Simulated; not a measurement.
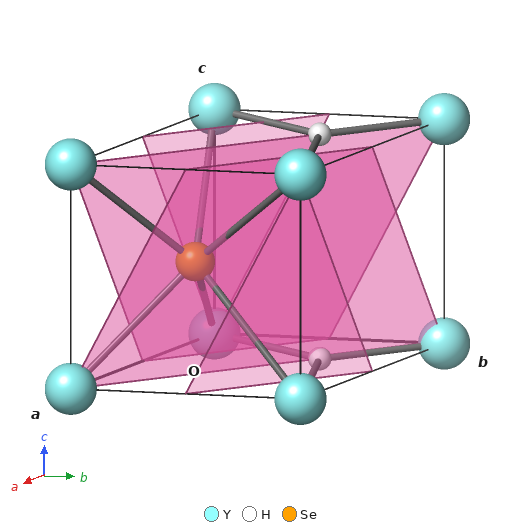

Every member of one family of equally spaced planes, hx + ky + lz = a whole number, that cuts the unit cell is shaded (one member passes through the origin O). Crystal: YHSe, coordinates from a relaxation (final pressure about 6 GPa) with DFT PBEsol, scalar-relativistic, plane waves, PAW. The drawing is computed from the coordinates (standard cell, symmetry found to 0.002 Å).

a = 3.721 Å, b = 3.721 Å, c = 3.776 Å, α = 90.00°, β = 90.00°, γ = 120.00°.

Index the planes.

Answer. (2 2 −1), in four indices (2 2 −4 −1); the opposite sign names the same planes. The member next to the origin meets the axes a at 1/2, b at 1/2, c at −1.

What is the spacing?

Answer. d = 0.903 Å.

Which atoms of the cell lie in these planes (within 0.03 Å)?

Answer. The Y atom, the H atom.

Cost: the PBEsol cell relaxation behind this (3 atoms in its input) took 33 s (wall time) on one thread (processor not recorded). The program was a development build.
